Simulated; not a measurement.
# B2HCl (singlet): correlated methods under varied settings

What do other methods and options give for B2HCl (singlet) at this geometry, and how long do they take?

Program: an electronic-structure code, Gaussian basis. Level of theory: the settings change from run to run. These are calculated values, not measurements.

18 further runs of the same task are left out: 7 that didn't finish, 11 set aside as unsound or not needed.

**1. What is computed**

The geometry is a PBE0/def2-TZVP stationary point (not a proven minimum).

4 atoms, charge 0, spin multiplicity 1.

Atoms are counted from 1 here; the program's logs count them from 0.

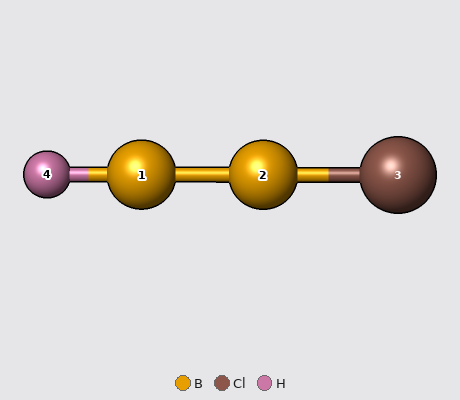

The structure; boron amber, chlorine brown, hydrogen pink; atoms are numbered from 1 in the order of the file.

Coordinates:

```mol
B2ClH
  3D, bonds by distance, orders not assigned

  4  3  0  0  0  0  0  0  0  0999 V2000
    0.0000    0.0000    0.8836 B   0  0
    0.0000    0.0000   -0.6320 B   0  0
    0.0000    0.0000   -2.3097 Cl  0  0
    0.0000    0.0000    2.0581 H   0  0
  1  2  8  0
  1  4  8  0
  2  3  8  0
M  END
```

**2. CCSD on UHF/def2-mTZVP**

in.yaml reads:

```yaml
crystal:
  periodic: [false, false, false]
  atoms:
    - {symbol: B, position_ang: [0.000000, 0.000000, 0.883625]}
    - {symbol: B, position_ang: [0.000000, 0.000000, -0.631972]}
    - {symbol: Cl, position_ang: [0.000000, 0.000000, -2.309722]}
    - {symbol: H, position_ang: [0.000000, 0.000000, 2.058069]}
basis:
  gaussian: {orbitals: def2-mTZVP}
magnetization: {spin_polarized: true, initial_magnetization: 0}
correlation: {method: ccsd, electrons: valence, diis_vectors: 2}
scf: {lower_state_search: off}
```

The run is started by

```bash
$ dft run in.yaml --threads 1 --pin off --events-out ev --progress --plain --max-ram 2393MiB
```

Log, shortened:

```text
Functional definition: HF
  name "HF"
  cite "Fock, Z. Phys. 61, 126 (1930) doi:10.1007/BF01340294"
  parent pbe
[...]
572 factors; integrals over basis functions are off by at most 1.3e-3 eV
[...]
mean field -13860.37073495 eV, -509.3592296127 hartree, gradient 6.7e-6 eV, S^2 0.000000; 0 other end points of the search recorded, 0 dependent functions left out
7 core orbitals not correlated: weight in the atoms' cores, before any rotation towards them, 1.000 or more for the frozen orbitals, at most 0.000 for the correlated occupied ones
reference -13860.37073495 eV, -509.3592296127 hartree; 7, 7 occupied and 49, 49 virtual orbitals, 572 factors
second order -7.45448997 eV of doubles, -0.00000000 eV of singles
cycle   1  -8.02809195 eV  change   -5.7e-1 eV  update   7.9e-2
[...]
cycle  18  -8.35934189 eV  change    9.5e-7 eV  update   1.6e-5
Total energy: -13868.73007684 eV, -509.6664297609 hartree
Checks for a lower state left out: stability, starts, cluster_reference, orbital_swaps, neighbouring_geometries, increment
```

It took 8 s on 1 thread of Intel Xeon at 2.50GHz, shared host.

From the report: ⟨S²⟩ of the determinant 0.000 (pure singlet: 0.00); correlation -8.3593 eV; T1 0.016; largest double amplitude 0.10.

**3. MP2 on RHF/cc-pVDZ**

in.yaml, as its differences from that of step 2:

```diff
@@ -8,5 +8,6 @@
 basis:
-  gaussian: {orbitals: def2-mTZVP}
-magnetization: {spin_polarized: true, initial_magnetization: 0}
-correlation: {method: ccsd, electrons: valence, diis_vectors: 2}
+  gaussian: {orbitals: cc-pVDZ, fitting: {mean_field: def2-universal-jkfit}}
+magnetization: {spin_polarized: false}
+hamiltonian: {pseudopotentials: {relativity: scalar}}
+correlation: {method: mp2, electrons: outside_noble_gas}
 scf: {lower_state_search: off}
```

Launched as before.

Log, shortened:

```text
Functional definition: HF
  name "HF"
  cite "Fock, Z. Phys. 61, 126 (1930) doi:10.1007/BF01340294"
  parent pbe
[...]
296 factors; integrals over basis functions are off by at most 2.2e-1 eV
[...]
mean field -13894.28349379 eV, -510.6055005131 hartree, gradient 7.7e-7 eV, S^2 0.000000; 0 other end points of the search recorded, 0 dependent functions left out
7 core orbitals not correlated: weight in the atoms' cores, before any rotation towards them, 1.000 or more for the frozen orbitals, at most 0.000 for the correlated occupied ones
reference -13894.28349379 eV, -510.6055005131 hartree; 7, 7 occupied and 37, 37 virtual orbitals, 296 factors
second order -7.43409394 eV of doubles, -0.00000000 eV of singles
Total energy: -13901.71758773 eV, -510.8786984265 hartree
Relativity: scalar
Checks for a lower state left out: stability, starts, cluster_reference, orbital_swaps, neighbouring_geometries, increment
```

Wall time 0.82 s (1 thread of Intel Xeon at 2.50GHz, shared host).

**4. CCSD on RHF/cc-pVDZ**

in.yaml, as its differences from that of step 3:

```diff
@@ -10,4 +10,2 @@
 magnetization: {spin_polarized: false}
-hamiltonian: {pseudopotentials: {relativity: scalar}}
-correlation: {method: mp2, electrons: outside_noble_gas}
-scf: {lower_state_search: off}
+correlation: {method: ccsd, electrons: valence}
```

Same command.

Log, shortened:

```text
Functional definition: HF
  name "HF"
  cite "Fock, Z. Phys. 61, 126 (1930) doi:10.1007/BF01340294"
  parent pbe
[...]
296 factors; integrals over basis functions are off by at most 2.2e-1 eV
[...]
mean field -13860.10440196 eV, -509.3494420557 hartree, gradient 7.7e-7 eV, S^2 0.000000; 2 other end points of the search recorded, 0 dependent functions left out; unrestricted orbitals would lower it
7 core orbitals not correlated: weight in the atoms' cores, before any rotation towards them, 1.000 or more for the frozen orbitals, at most 0.000 for the correlated occupied ones
reference -13860.10440196 eV, -509.3494420557 hartree; 7, 7 occupied and 37, 37 virtual orbitals, 296 factors
second order -7.43100990 eV of doubles, -0.00000000 eV of singles
cycle   1  -8.11098472 eV  change   -6.8e-1 eV  update   7.9e-2
[...]
cycle  13  -8.44868581 eV  change   -5.6e-6 eV  update   4.5e-6
Total energy: -13868.55308776 eV, -509.6599255324 hartree
```

It took 3.5 s on 1 thread of Intel Xeon at 2.50GHz, shared host.

From the report: correlation -8.4487 eV; T1 0.015; largest double amplitude 0.12.

**5. CCSD(T)/def2-SVP**

in.yaml, as its differences from that of step 4:

```diff
@@ -8,4 +8,5 @@
 basis:
-  gaussian: {orbitals: cc-pVDZ, fitting: {mean_field: def2-universal-jkfit}}
+  gaussian: {orbitals: def2-SVP, point_charges: [{charge: 1.00, position_ang: [2.746, 0.604, 0.785]}]}
 magnetization: {spin_polarized: false}
-correlation: {method: ccsd, electrons: valence}
+hamiltonian: {xc: {name: B3LYP}}
+correlation: {method: ccsd_t, electrons: all}
```

Launched as before.

Log, shortened:

```text
Functional definition: B3LYP
  name "B3LYP"
  cite "Stephens, Devlin, Chabalowski & Frisch, J. Phys. Chem. 98, 11623 (1994) doi:10.1021/j100096a001"
  cite "Becke, Phys. Rev. A 38, 3098 (1988) doi:10.1103/PhysRevA.38.3098"
  cite "Lee, Yang & Parr, Phys. Rev. B 37, 785 (1988) doi:10.1103/PhysRevB.37.785"
  cite "Vosko, Wilk & Nusair, Can. J. Phys. 58, 1200 (1980) doi:10.1139/p80-159"
[...]
501 factors; integrals over basis functions are off by at most 1.3e-3 eV
[...]
mean field -13884.96469956 eV, -510.2630411416 hartree, gradient 9.0e-6 eV, S^2 0.000000; 2 other end points of the search recorded, 0 dependent functions left out; unrestricted orbitals would lower it
reference -13855.61601906 eV, -509.1844970267 hartree; 14, 14 occupied and 37, 37 virtual orbitals, 501 factors
second order -8.16625306 eV of doubles, -0.31420968 eV of singles
cycle   1  -8.75687800 eV  change   -2.9e-1 eV  update   8.8e-2
[...]
cycle  11  -9.07092342 eV  change   -1.5e-5 eV  update   1.8e-5
perturbative correction -0.32095149 eV, -0.0117947497 hartree
Total energy: -13865.00789397 eV, -509.5296420634 hartree
```

Wall time 9.1 s (1 thread of Intel Xeon at 2.50GHz, shared host).

From the report: correlation -9.3919 eV; T1 0.007; largest double amplitude 0.10. The orbitals are Kohn-Sham ones, so correlation energy and T1 don't compare with those on Hartree-Fock orbitals.

**6. MP2 on RHF/cc-pVDZ**

in.yaml, as its differences from that of step 5:

```diff
@@ -8,5 +8,5 @@
 basis:
-  gaussian: {orbitals: def2-SVP, point_charges: [{charge: 1.00, position_ang: [2.746, 0.604, 0.785]}]}
+  gaussian: {orbitals: cc-pVDZ}
 magnetization: {spin_polarized: false}
-hamiltonian: {xc: {name: B3LYP}}
-correlation: {method: ccsd_t, electrons: all}
+correlation: {method: mp2, electrons: outside_noble_gas}
+accuracy: high
```

The command is unchanged.

Log, shortened:

```text
Functional definition: HF
  name "HF"
  cite "Fock, Z. Phys. 61, 126 (1930) doi:10.1007/BF01340294"
  parent pbe
[...]
1013 factors; integrals over basis functions are off by at most 3.7e-9 eV
[...]
mean field -13860.10451938 eV, -509.3494463709 hartree, gradient 1.4e-8 eV, S^2 0.000000; 2 other end points of the search recorded, 0 dependent functions left out; unrestricted orbitals would lower it
[...]
7 core orbitals not correlated: weight in the atoms' cores, before any rotation towards them, 1.000 or more for the frozen orbitals, at most 0.000 for the correlated occupied ones
reference -13860.10451938 eV, -509.3494463709 hartree; 7, 7 occupied and 37, 37 virtual orbitals, 1013 factors
second order -7.43373468 eV of doubles, -0.00000000 eV of singles
Total energy: -13867.53825406 eV, -509.6226310817 hartree
```

Wall time 6 s (1 thread of Intel Xeon at 2.50GHz, shared host).

**7. MP2 on UHF/cc-pVDZ**

in.yaml, as its differences from that of step 6:

```diff
@@ -9,4 +9,4 @@
   gaussian: {orbitals: cc-pVDZ}
-magnetization: {spin_polarized: false}
+magnetization: {spin_polarized: true, initial_magnetization: 0}
 correlation: {method: mp2, electrons: outside_noble_gas}
-accuracy: high
+scf: {lower_state_search: light}
```

Launched as before.

Log, shortened:

```text
Functional definition: HF
  name "HF"
  cite "Fock, Z. Phys. 61, 126 (1930) doi:10.1007/BF01340294"
  parent pbe
[...]
502 factors; integrals over basis functions are off by at most 1.3e-3 eV
[...]
mean field -13861.05276017 eV, -509.3842935772 hartree, gradient 2.2e-6 eV, S^2 1.009740; 10 other end points of the search recorded, 0 dependent functions left out
7 core orbitals not correlated: weight in the atoms' cores, before any rotation towards them, 1.000 or more for the frozen orbitals, at most 0.000 for the correlated occupied ones
reference -13861.05276017 eV, -509.3842935772 hartree; 7, 7 occupied and 37, 37 virtual orbitals, 502 factors
second order -7.06775792 eV of doubles, -0.00000000 eV of singles
Total energy: -13868.12051809 eV, -509.6440288900 hartree
```

Run time: 13 s. Hardware: 1 thread of Intel Xeon at 2.50GHz, shared host.

From the report: ⟨S²⟩ of the determinant 1.010 (pure singlet: 0.00). The determinant is far from a pure spin state, so its energy mixes those of several spin states (harmless only where they are near-degenerate, as at dissociation).

**8. CASSCF(14,9)/STO-3G**

in.yaml, as its differences from that of step 7:

```diff
@@ -8,5 +8,5 @@
 basis:
-  gaussian: {orbitals: cc-pVDZ}
-magnetization: {spin_polarized: true, initial_magnetization: 0}
-correlation: {method: mp2, electrons: outside_noble_gas}
-scf: {lower_state_search: light}
+  gaussian: {orbitals: STO-3G}
+correlation: {active_space: {window: {electrons: 14, orbitals: 9}}}
+accuracy: high
+output: {forces: true}
```

Same command.

Log, shortened:

```text
Functional definition: HF
  name "HF"
  cite "Fock, Z. Phys. 61, 126 (1930) doi:10.1007/BF01340294"
  parent pbe
[...]
343 factors; integrals over basis functions are off by at most 2.8e-8 eV
[...]
mean field -13707.56582503 eV, -503.7437527480 hartree, gradient 4.9e-8 eV, S^2 0.000000; 2 other end points of the search recorded, 0 dependent functions left out
reference -13707.56582503 eV, -503.7437527480 hartree; 14, 14 occupied and 6, 6 virtual orbitals, 343 factors
state -13709.34887512 eV, -503.8092786302 hartree
[...]
Total energy: -13709.34887512 eV, -503.8092786302 hartree
Atom 0 at     0.000000     0.000000     0.883625 Å, force    -0.000000    -0.000000    -0.140884 eV/Å
Atom 1 at     0.000000     0.000000    -0.631972 Å, force    -0.000000    -0.000000     3.471902 eV/Å
Atom 2 at     0.000000     0.000000    -2.309722 Å, force     0.000000     0.000000    -2.328956 eV/Å
Atom 3 at     0.000000     0.000000     2.058069 Å, force     0.000000     0.000000    -1.002061 eV/Å
Dipole moment:     0.000000     0.000000     0.265407 e Å
```

Wall time 15 s (1 thread of Intel Xeon at 2.50GHz, shared host).

From the report: 1,296 determinants; active occupations 2.00, 2.00, 2.00, 2.00, 2.00, 1.98, 1.88, 0.11, 0.03.

**9. BCCD(T) on RHF/6-31G**

in.yaml, as its differences from that of step 8:

```diff
@@ -8,5 +8,4 @@
 basis:
-  gaussian: {orbitals: STO-3G}
-correlation: {active_space: {window: {electrons: 14, orbitals: 9}}}
-accuracy: high
-output: {forces: true}
+  gaussian: {orbitals: 6-31G}
+magnetization: {spin_polarized: false}
+correlation: {method: bccd_t, electrons: outside_noble_gas}
```

Launched as before.

Log, shortened:

```text
Functional definition: HF
  name "HF"
  cite "Fock, Z. Phys. 61, 126 (1930) doi:10.1007/BF01340294"
  parent pbe
[...]
424 factors; integrals over basis functions are off by at most 2.2e-4 eV
[...]
mean field -13858.12783531 eV, -509.2768045711 hartree, gradient 3.0e-6 eV, S^2 0.000000; 2 other end points of the search recorded, 0 dependent functions left out; unrestricted orbitals would lower it
7 core orbitals not correlated: weight in the atoms' cores, before any rotation towards them, 1.000 or more for the frozen orbitals, at most 0.000 for the correlated occupied ones
reference -13858.12783531 eV, -509.2768045711 hartree; 7, 7 occupied and 19, 19 virtual orbitals, 424 factors
second order -3.58379480 eV of doubles, -0.00000000 eV of singles
cycle   1  -4.06493643 eV  change   -4.8e-1 eV  update   8.2e-2
[...]
cycle  14  -4.35167814 eV  change   -1.2e-6 eV  update   1.6e-6
perturbative correction -0.16526533 eV, -0.0060733888 hartree
Total energy: -13862.64477877 eV, -509.4427991818 hartree
```

It took 2.7 s on 1 thread of Intel Xeon at 2.50GHz, shared host.

From the report: correlation -4.5169 eV; largest double amplitude 0.15.

**10. BCCD(T)/STO-3G**

in.yaml, as its differences from that of step 9:

```diff
@@ -8,4 +8,7 @@
 basis:
-  gaussian: {orbitals: 6-31G}
-magnetization: {spin_polarized: false}
-correlation: {method: bccd_t, electrons: outside_noble_gas}
+  gaussian: {orbitals: STO-3G}
+magnetization: {spin_polarized: true, initial_magnetization: 0}
+hamiltonian: {xc: {name: PBE0}}
+correlation: {method: bccd_t, electrons: all}
+scf: {omitted_lower_state_checks: [cluster_reference]}
+output: {forces: true}
```

The command is unchanged.

Log, shortened:

```text
Functional definition: PBE0
  name "PBE0"
  cite "Adamo & Barone, J. Chem. Phys. 110, 6158 (1999) doi:10.1063/1.478522"
  cite "Perdew, Burke & Ernzerhof, Phys. Rev. Lett. 77, 3865 (1996) doi:10.1103/PhysRevLett.77.3865"
  parent pbe
[...]
234 factors; integrals over basis functions are off by at most 2.0e-4 eV
[...]
mean field -13729.11573880 eV, -504.5356974721 hartree, gradient 1.3e-6 eV, S^2 1.000261; 4 other end points of the search recorded, 0 dependent functions left out
reference -13708.33478467 eV, -503.7720114936 hartree; 14, 14 occupied and 6, 6 virtual orbitals, 234 factors
second order -2.23558210 eV of doubles, -0.13146206 eV of singles
cycle   1  -2.67586333 eV  change   -3.2e-1 eV  update   7.4e-2
[...]
cycle  15  -3.03625384 eV  change   -5.0e-9 eV  update   7.1e-7
perturbative correction -0.14092325 eV, -0.0051788340 hartree
WARN: the results are in doubt because among natural orbitals full CI differs from the method by +0.553 eV
[...]
Total energy: -13711.51196177 eV, -503.8887705983 hartree
Atom 0 at     0.000000     0.000000     0.883625 Å, force    -0.000000    -0.000000    -2.258056 eV/Å
Atom 1 at     0.000000     0.000000    -0.631972 Å, force     0.000000     0.000000     4.870114 eV/Å
Atom 2 at     0.000000     0.000000    -2.309722 Å, force     0.000000     0.000000    -2.528486 eV/Å
Atom 3 at     0.000000     0.000000     2.058069 Å, force    -0.000000     0.000000    -0.083572 eV/Å
Dipole moment:     0.000000     0.000000     0.139216 e Å
In doubt: among natural orbitals full CI differs from the method by +0.553 eV
Checks for a lower state left out: cluster_reference
```

Run time: 12 s. Hardware: 1 thread of Intel Xeon at 2.50GHz, shared host.

From the report: ⟨S²⟩ of the determinant 1.000 (pure singlet: 0.00); correlation -3.1772 eV; largest double amplitude 0.35. The determinant is far from a pure spin state, so its energy mixes those of several spin states (harmless only where they are near-degenerate, as at dissociation). The program marks this result as in doubt; its last lines say why.

**11. All runs side by side**

 † marks a result that the program doubts.

```csv
level,correlated,functions,energy (eV),time
CCSD on UHF/def2-mTZVP,valence,63,-13868.7301,8 s
MP2 on RHF/cc-pVDZ (relativity set),outside noble gas,51,-13901.7176,0.82 s
CCSD on RHF/cc-pVDZ,valence,51,-13868.5531,3.5 s
"CCSD(T)/def2-SVP (beside a point charge, on B3LYP orbitals)",all,51,-13865.0079,9.1 s
MP2 on RHF/cc-pVDZ,outside noble gas,51,-13867.5383,6 s
MP2 on UHF/cc-pVDZ,outside noble gas,51,-13868.1205,13 s
"CASSCF(14,9)/STO-3G",,20,-13709.3489,15 s
BCCD(T) on RHF/6-31G,outside noble gas,33,-13862.6448,2.7 s
BCCD(T)/STO-3G (on PBE0 orbitals) †,all,20,-13711.5120,12 s
```

**12. What came out**

```
quantity                                        value
    runs                                            9
quickest  MP2 on RHF/cc-pVDZ (relativity set), 0.82 s
 slowest                    CASSCF(14,9)/STO-3G, 15 s
```

**Reading.** Total energies in different bases, with other cores or another treatment of relativity can't be set against each other. CASSCF(14,9)/STO-3G took 18 times as long as MP2 on RHF/cc-pVDZ (relativity set); the jobs differ in more than the method.
